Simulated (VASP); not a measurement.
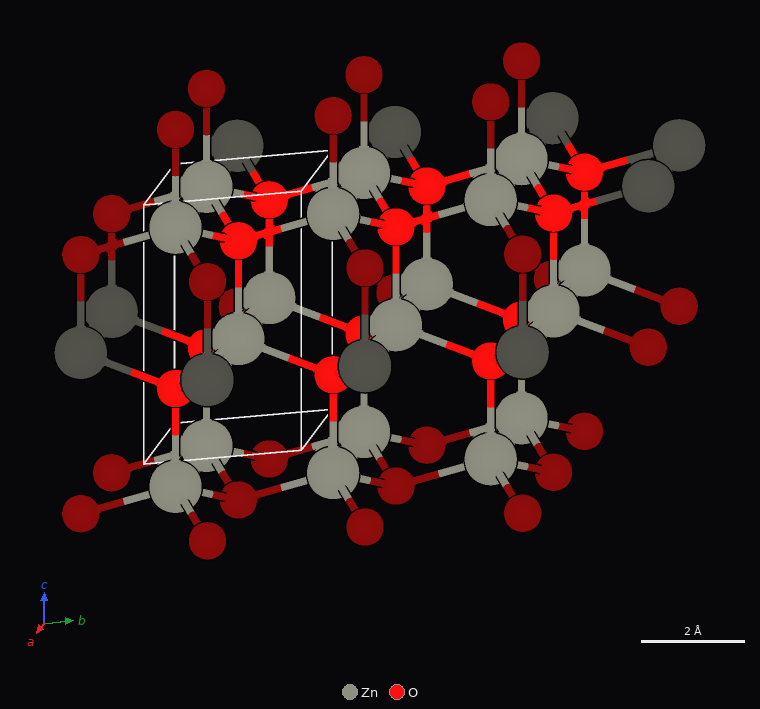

**Figure 1.** The input geometry (ball-and-stick view of the cell of the calculation, repeated 2 × 3 × 1, seen slightly off an axis; neighbours outside the cell are drawn fainter). Near neighbours in the crystal (not all of them lie inside the picture): Zn has 4 O at 1.97 to 1.98 Å; O has 4 Zn at 1.97 to 1.98 Å.

# ZnO: dielectric calculation

System: ZnO (P6₃mc, 4 atoms in the cell).
Method: Kohn-Sham DFT of a periodic cell, PBE, VASP PAW PBE potentials, recommended, no spin polarisation (VASP 6.6.1).

The structure derives from an entry of the Crystallography Open Database. It belongs to a series of runs on one base structure; here: grid = ENCUT=800 k=9x9x5 EDIFF=1e-08 PREC=Accurate LREAL=False SIGMA=0.01.

INCAR:
```
SYSTEM = ZnO
PREC     = Accurate       ! precision mode
ENCUT    = 800            ! plane-wave cutoff, eV
EDIFF    = 1E-8           ! SCF threshold, eV
ISMEAR   = 0              ! smearing method
SIGMA    = 0.01           ! smearing width, eV
LREAL    = .FALSE.        ! projectors in reciprocal space
LASPH    = .TRUE.         ! aspherical terms in the spheres
NELM     = 100            ! most SCF steps
ALGO     = Normal         ! electronic algorithm
ISIF     = 2              ! what is computed and relaxed
LWAVE    = .FALSE.        ! write WAVECAR
LCHARG   = .FALSE.        ! write CHGCAR
GGA      = PE             ! functional
LEPSILON = .TRUE.         ! dielectric tensor by DFPT
```

KPOINTS:
```
Automatic mesh
0
G
  9 9 5
  0 0 0
```

POSCAR:
```
ZnO
1.0
    3.2493080000      0.0000000000      0.0000000000
   -1.6246540000      2.8139832727      0.0000000000
    0.0000000000      0.0000000000      5.2057090000
Zn O
2 2
Direct
    0.6666666667      0.3333333333      0.0000000000
    0.3333333333      0.6666666667      0.5000000000
    0.3333333333      0.6666666667      0.8790100000
    0.6666666667      0.3333333333      0.3790100000
```

Run on 1 thread of Intel Xeon (Granite Rapids), 64 GiB of memory available, shared host.

Launched with:
```bash
cat potpaw_PBE.64/Zn/POTCAR potpaw_PBE.64/O/POTCAR > POTCAR
mpirun -np 1 vasp_std > vasp.out
```

OSZICAR:
```
N       E                     dE             d eps       ncg     rms          rms(c)
DAV:   1     0.336769183255E+03    0.33677E+03   -0.24302E+04  1600   0.316E+03
DAV:   2     0.168304065491E+02   -0.31994E+03   -0.30753E+03  1686   0.528E+02
DAV:   3    -0.202069764908E+02   -0.37037E+02   -0.36733E+02  1860   0.178E+02
DAV:   4    -0.210687444305E+02   -0.86177E+00   -0.86084E+00  1740   0.283E+01
DAV:   5    -0.210754113367E+02   -0.66669E-02   -0.66660E-02  1818   0.242E+00    0.147E+01
DAV:   6    -0.176967624133E+02    0.33786E+01   -0.11725E+01  2680   0.729E+01    0.906E+00
DAV:   7    -0.178702482068E+02   -0.17349E+00   -0.26808E+00  1652   0.197E+01    0.538E+00
DAV:   8    -0.178936595286E+02   -0.23411E-01   -0.80046E-01  2382   0.939E+00    0.179E+00
DAV:   9    -0.178305797511E+02    0.63080E-01   -0.18643E-01  2530   0.807E+00    0.336E-01
DAV:  10    -0.178342655488E+02   -0.36858E-02   -0.57466E-02  1596   0.179E+00    0.163E-01
[... 106 further cycles ...]
RMM:   3    -0.634973737871E+00   -0.11663E-02   -0.64725E-03  2593   0.507E-01    0.646E-01
RMM:   4    -0.656392513194E+00   -0.21419E-01   -0.52948E-03  2590   0.603E-01    0.460E-02
RMM:   5    -0.658080839531E+00   -0.16883E-02   -0.21600E-04  2438   0.107E-01    0.245E-02
RMM:   6    -0.659517863252E+00   -0.14370E-02   -0.31849E-05  2663   0.459E-02    0.723E-03
RMM:   7    -0.659598635661E+00   -0.80772E-04   -0.16340E-06  2579   0.884E-03    0.205E-03
RMM:   8    -0.659704407971E+00   -0.10577E-03   -0.20325E-07  2677   0.378E-03    0.387E-04
RMM:   9    -0.659704539252E+00   -0.13128E-06   -0.10832E-07  2690   0.855E-04    0.183E-04
RMM:  10    -0.659704808139E+00   -0.26889E-06    0.65666E-09  2448   0.410E-04    0.344E-05
RMM:  11    -0.659705868271E+00   -0.10601E-05    0.18385E-09  1174   0.587E-05    0.116E-05
RMM:  12    -0.659705587814E+00    0.28046E-06    0.22196E-09  1163   0.620E-05    0.285E-06
```

Parts of OUTCAR:
```
SYSTEM = ZnO
   PREC = Accurate
   ENCUT = 800
   EDIFF = 1E-8
   ISMEAR = 0
   LREAL = .FALSE.
   LASPH = .TRUE.
   NELM = 100
   ISIF = 2
   GGA = PE
   LEPSILON = .TRUE.

 Found     36 irreducible k-points:

 Following reciprocal coordinates:
            Coordinates               Weight
  0.000000  0.000000  0.000000      1.000000
  0.111111  0.000000  0.000000      6.000000
  0.222222  0.000000  0.000000      6.000000
  0.333333  0.000000  0.000000      6.000000
  0.444444  0.000000  0.000000      6.000000
  0.111111  0.111111  0.000000      6.000000
   k-points           NKPTS =     36   k-points in BZ     NKDIM =     36   number of bands    NBANDS=     22
   number of dos      NEDOS =    301   number of ions     NIONS =      4
   total plane-waves  NPLWV =  43200
   dimension x,y,z NGX =    30 NGY =   30 NGZ =   48
   dimension x,y,z NGXF=    60 NGYF=   60 NGZF=   96
   ions per type =               2   2
   NGX,Y,Z   is equivalent  to a cutoff of  15.35, 15.35, 15.33 a.u.
   NGXF,Y,Z  is equivalent  to a cutoff of  30.70, 30.70, 30.66 a.u.
 SYSTEM =  ZnO
   PREC   = accura    normal or accurate (medium, high low for compatibility)
   ISTART =      0    job   : 0-new  1-cont  2-samecut
   ICHARG =      2    charge: 1-file 2-atom 10-const
   ISPIN  =      1    spin polarized calculation?
   LNONCOLLINEAR =      F non collinear calculations
   LSORBIT =      F    spin-orbit coupling
   LASPH  =      T    aspherical Exc in radial PAW
   ENCUT  =  800.0 eV  58.80 Ry    7.67 a.u.   7.49  7.49 12.01*2*pi/ulx,y,z
   NELM   =    100;   NELMIN=  2; NELMDL= -5     # of ELM steps
   EDIFF  = 0.1E-07   stopping-criterion for ELM
   LREAL  =      F    real-space projection
   EDIFFG = 0.1E-06   stopping-criterion for IOM
   NSW    =      0    number of steps for IOM
   IBRION =     -1    ionic relax: 0-MD 1-quasi-New 2-CG
   NFREE  =      0    steps in history (QN), initial steepest desc. (CG)
   ISIF   =      2    stress and relaxation
   ISYM   =      2    0-nonsym 1-usesym 2-fastsym
   POTIM  = 0.5000    time-step for ionic-motion
   TEBEG  =    0.0;   TEEND  =   0.0 temperature during run
   PSTRESS=    0.0 pullay stress
   NELECT =      36.0000    total number of electrons
   NUPDOWN=      -1.0000    fix difference up-down
   EMIN   =  10.00;   EMAX   =-10.00  energy-range for DOS
   EFERMI =   0.00;   METHOD = LEGACY
   ISMEAR =     0;   SIGMA  =   0.01  broadening in eV -4-tet -1-fermi 0-gaus
   EFERMI_NEDOS =   21; number of points for ismear=-14 and -15
   IALGO  =     38    algorithm
   IMIX   =      4    mixing-type and parameters
     AMIX     =   0.40;   BMIX     =  1.00
     AMIX_MAG =   1.60;   BMIX_MAG =  1.00
  volume/ion in A,a.u.               =      11.90        80.30
  Fermi-wavevector in a.u.,A,eV,Ry     =   1.491574  2.818667 30.270160  2.224794
  Thomas-Fermi vector in A             =   2.604212
   LORBIT       =      0    0 simple, 1 ext, 2 COOP (PROOUT), +10 PAW based schemes
   GGA     = PE    functional components
   LHFCALC =     F    Hartree Fock is set to
   AEXX    =    0.0000 exact exchange contribution
   IVDW    =     0    specifies the selected vdW correction
   LEPSILON=     T    determine dielectric tensor
   LRPA    =     F    only Hartree local field effects (RPA)
 non-spin polarized calculation
 Gauss-broadening in eV      SIGMA  =   0.01
  energy-cutoff  :      800.00
  volume of cell :       47.60
 maximum number of plane-waves:      2471
 NGX is ok and might be reduce to    30
   NGX = 15   NGY = 15   NGZ = 25

--------------------------------------- Ionic step        1  -------------------------------------------

 number of electron      36.0000005 magnetization

 E-fermi :   1.3222     XC(G=0): -10.9106     alpha+bet : -7.9033

 val. band max:        1.1968511877   @ k =   0.0000   0.0000   0.0000
 cond. band min:       1.9898841308   @ k =   0.0000   0.0000   0.0000
 fundamental gap:      0.7930329431
 Fermi energy:         1.3221994970

 k-point     1 :       0.0000    0.0000    0.0000
  band No.  band energies     occupation
      1     -16.8878      2.00000
      2     -16.1565      2.00000
      3      -4.4899      2.00000
      4      -4.4899      2.00000
      5      -4.4504      2.00000
      6      -4.4287      2.00000
      7      -4.2920      2.00000
      8      -4.2920      2.00000
      9      -3.3109      2.00000
     10      -3.3109      2.00000
     11      -3.0952      2.00000
     12      -3.0952      2.00000
     13      -2.8285      2.00000
     14       0.3855      2.00000
     15       0.3855      2.00000
     16       1.1260      2.00000
     17       1.1969      2.00000
     18       1.1969      2.00000
     19       1.9899      0.00000
     20       6.4101      0.00000
     21       9.4620      0.00000
     22      14.0504      0.00000

 k-point     2 :       0.1111    0.0000    0.0000
  band No.  band energies     occupation
      1     -16.8207      2.00000
      2     -16.1274      2.00000
      3      -4.5682      2.00000
      4      -4.4515      2.00000
      5      -4.4092      2.00000
      6      -4.3470      2.00000
      7      -4.2774      2.00000
      8      -4.2368      2.00000
      9      -3.3391      2.00000
     10      -3.3141      2.00000
     11      -3.0889      2.00000
     12      -3.0446      2.00000
     13      -2.8425      2.00000
     14      -0.0541      2.00000
     15       0.2217      2.00000
     16       0.5031      2.00000
     17       1.0428      2.00000
     18       1.1102      2.00000
     19       2.8491      0.00000
     20       6.9111      0.00000
     21       9.4541      0.00000
     22      12.8771      0.00000

 k-point     3 :       0.2222    0.0000    0.0000
  band No.  band energies     occupation
      1     -16.6416      2.00000
      2     -16.0583      2.00000
      3      -4.7167      2.00000
      4      -4.3937      2.00000
      5      -4.3618      2.00000
      6      -4.2604      2.00000
      7      -4.0831      2.00000
      8      -4.0159      2.00000
      9      -3.4065      2.00000
     10      -3.2997      2.00000
     11      -3.0763      2.00000
     12      -2.9434      2.00000
     13      -2.8264      2.00000
     14      -1.0398      2.00000
     15      -0.3131      2.00000
     16      -0.1921      2.00000
     17       0.7882      2.00000
     18       0.8789      2.00000
     19       4.1246      0.00000
     20       7.9711      0.00000
     21       9.4061      0.00000
     22      11.1849      0.00000

 k-point     4 :       0.3333    0.0000    0.0000
  band No.  band energies     occupation
      1     -16.4140      2.00000
      2     -15.9947      2.00000
      3      -4.7977      2.00000
      4      -4.4412      2.00000
      5      -4.2807      2.00000
      6      -4.0893      2.00000
      7      -3.8747      2.00000
      8      -3.7656      2.00000
      9      -3.3959      2.00000
     10      -3.2345      2.00000
     11      -3.0621      2.00000
     12      -2.9325      2.00000
     13      -2.6503      2.00000
     14      -1.9549      2.00000
     15      -1.0639      2.00000
     16      -0.6818      2.00000
     17       0.3827      2.00000
     18       0.5962      2.00000
     19       5.4664      0.00000
     20       8.7362      0.00000
     21       9.1521      0.00000
     22       9.9955      0.00000

 k-point     5 :       0.4444    0.0000    0.0000
  band No.  band energies     occupation
      1     -16.2347      2.00000
      2     -15.9784      2.00000
      3      -4.7482      2.00000
      4      -4.5042      2.00000
      5      -4.2431      2.00000
      6      -3.9099      2.00000
      7      -3.8170      2.00000
      8      -3.7130      2.00000
      9      -3.2839      2.00000
     10      -3.1513      2.00000
     11      -3.0492      2.00000
     12      -2.9064      2.00000
     13      -2.6387      2.00000
     14      -2.2363      2.00000
     15      -1.5715      2.00000
     16      -1.0318      2.00000
     17      -0.0115      2.00000
     18       0.3988      2.00000
     19       6.6786      0.00000
     20       8.3203      0.00000
     21       8.8356      0.00000
     22       9.6926      0.00000

 k-point     6 :       0.1111    0.1111    0.0000
  band No.  band energies     occupation
      1     -16.6975      2.00000
      2     -16.0784      2.00000
      3      -4.6460      2.00000
      4      -4.4543      2.00000
      5      -4.3507      2.00000
      6      -4.3047      2.00000
      7      -4.1247      2.00000
      8      -4.1018      2.00000
      9      -3.3788      2.00000
     10      -3.3162      2.00000
     11      -3.0812      2.00000
     12      -2.9572      2.00000
     13      -2.8482      2.00000
     14      -0.6354      2.00000
     15      -0.3708      2.00000
     16       0.0886      2.00000
     17       0.8789      2.00000
     18       0.9058      2.00000
     19       3.7898      0.00000
     20       7.7003      0.00000
     21       9.4428      0.00000
     22      11.7067      0.00000

 [... further k-points ...]

  FORCE on cell =-STRESS in cart. coord.  units (eV):
  Direction    XX          YY          ZZ          XY          YZ          ZX
  --------------------------------------------------------------------------------------
  -------------------------------------------------------------------------------------
  Total        1.6008713      1.6008713      2.1223368      0.0000000      0.0000000      0.0000000
  in kB       53.8858468     53.8858468     71.4385470      0.0000000      0.0000000      0.0000000
  external PRESSURE =      59.7367468 kB  Pullay stress =       0.0000000 kB

 VOLUME and BASIS-vectors are now :
 -----------------------------------------------------------------------------
  energy-cutoff  :      800.00
  volume of cell :       47.60
      direct lattice vectors                 reciprocal lattice vectors
     3.249308000  0.000000000  0.000000000     0.307757836  0.177684070  0.000000000
    -1.624654000  2.813983273  0.000000000     0.000000000  0.355368139  0.000000000
     0.000000000  0.000000000  5.205709000     0.000000000  0.000000000  0.192096792

 POSITION                                       TOTAL-FORCE (eV/Angst)
 -----------------------------------------------------------------------------------
      1.62465      0.93799      0.00000        -0.000000      0.000000     -0.073741
     -0.00000      1.87599      2.60285         0.000000     -0.000000     -0.073741
     -0.00000      1.87599      4.57587        -0.000000      0.000000      0.073741
      1.62465      0.93799      1.97302         0.000000      0.000000      0.073741
 -----------------------------------------------------------------------------------
    total drift:                                0.000000      0.000000     -0.001208

  FREE ENERGIE OF THE ION-ELECTRON SYSTEM (eV)
  ---------------------------------------------------
  free  energy   TOTEN  =       -17.8342054898 eV

  energy  without entropy=      -17.8342054898  energy(sigma->0) =      -17.83420549

 HEAD OF MICROSCOPIC STATIC DIELECTRIC TENSOR (INDEPENDENT PARTICLE, excluding Hartree and local field effects)
 ------------------------------------------------------
           5.985607     0.000000    -0.000000
           0.000000     5.985607     0.000000
           0.000000     0.000000     5.850348
 ------------------------------------------------------

 Free energy of the ion-electron system (eV)
  ---------------------------------------------------
  ---------------------------------------------------
  free energy    TOTEN  =        -0.67627380 eV

  energy without entropy =       -0.67627380

------------------------ aborting loop because EDIFF is reached ----------------------------------------

--------------------------------------- Ionic step        2  -------------------------------------------

------------------------ aborting loop because EDIFF is reached ----------------------------------------

--------------------------------------- Ionic step        3  -------------------------------------------

 Free energy of the ion-electron system (eV)
  ---------------------------------------------------
  ---------------------------------------------------
  free energy    TOTEN  =        -0.65970559 eV

  energy without entropy =       -0.65970559

------------------------ aborting loop because EDIFF is reached ----------------------------------------

 PIEZOELECTRIC TENSOR FIELD DIRECTION 3  (e Angst)
 -----------------------------------------------------------------------------
     1.14372  0.00000  0.00000           (  0.04466  0.00000  0.00000)
     0.00000  1.14372  0.00000           (  0.00000  0.04466  0.00000)
     0.00000  0.00000 -2.31491           (  0.00000  0.00000 -0.11965)

 PIEZOELECTRIC TENSOR FIELD DIRECTION 3  (C/m^2)
 -----------------------------------------------------------------------------
     0.38498  0.00000  0.00000
     0.00000  0.38498  0.00000
     0.00000  0.00000 -0.77921

 MACROSCOPIC STATIC DIELECTRIC TENSOR (including local field effects in DFT)
 ------------------------------------------------------
           5.883132     0.000000     0.000000
           0.000000     5.883132     0.000000
           0.000000     0.000000     5.765431
 ------------------------------------------------------

 PIEZOELECTRIC TENSOR (including local field effects)  for field in x, y, z        (e  Angst)
          XX          YY          ZZ          XY          YZ          ZX
  --------------------------------------------------------------------------------
  x     0.00000     0.00000     0.00000     0.00000     0.00000     1.21337
  y    -0.00000     0.00000     0.00000    -0.00000     1.21337     0.00000
  z     1.14372     1.14372    -2.31491     0.00000    -0.00000     0.00000

 PIEZOELECTRIC TENSOR (including local field effects)  for field in x, y, z        (C/m^2)
          XX          YY          ZZ          XY          YZ          ZX
  --------------------------------------------------------------------------------
  x     0.00000     0.00000     0.00000     0.00000     0.00000     0.40842
  y    -0.00000     0.00000     0.00000    -0.00000     0.40842     0.00000
  z     0.38498     0.38498    -0.77921     0.00000    -0.00000     0.00000

 BORN EFFECTIVE CHARGES (including local field effects) (in |e|, cummulative output)
 ---------------------------------------------------------------------------------
 ion    1
    1     2.13523    -0.00000     0.00000
    2     0.00000     2.13523     0.00000
    3     0.00000     0.00000     2.18056
 ion    2
    1     2.13523     0.00000     0.00000
    2     0.00000     2.13523     0.00000
    3     0.00000     0.00000     2.18056
 ion    3
    1    -2.13523     0.00000     0.00000
    2     0.00000    -2.13523     0.00000
    3     0.00000     0.00000    -2.18056
 ion    4
    1    -2.13523     0.00000     0.00000
    2     0.00000    -2.13523     0.00000
    3     0.00000     0.00000    -2.18056
```

CONTCAR:
```
ZnO
   1.00000000000000
     3.2493080000000001    0.0000000000000000    0.0000000000000000
    -1.6246540000000000    2.8139832726999998    0.0000000000000000
     0.0000000000000000    0.0000000000000000    5.2057089999999997
  Zn              O
     2     2
Direct
     0.6666666667000030    0.3333333332999970    0.0000000000000000
     0.3333333332999970    0.6666666667000030    0.5000000000000000
     0.3333333332999970    0.6666666667000030    0.8790100000000010
     0.6666666667000030    0.3333333332999970    0.3790100000000010

  0.00000000E+00  0.00000000E+00  0.00000000E+00
  0.00000000E+00  0.00000000E+00  0.00000000E+00
  0.00000000E+00  0.00000000E+00  0.00000000E+00
  0.00000000E+00  0.00000000E+00  0.00000000E+00
```

Summary:

```json
{"quantity": "outcome", "value": "converged"}
{"quantity": "space group (tolerance 0.01 Å)", "value": "P6₃mc (186)"}
{"quantity": "electrons treated", "value": "36"}
{"quantity": "Fermi energy of the self-consistent step", "value": "1.322 eV"}
{"quantity": "gap on the k-point mesh", "value": "0.79 eV"}
{"quantity": "ε∞ (xx, yy, zz)", "value": "5.88, 5.88, 5.77"}
{"quantity": "wall time", "value": "8 min"}
{"quantity": "peak memory", "value": "0.59 GiB"}
```

Notes:

Settings chosen away from the usual ones: grid = ENCUT=800 k=9x9x5 EDIFF=1e-08 PREC=Accurate LREAL=False SIGMA=0.01. The settings depart from the standard set-up of this series, which can bear on the numbers.
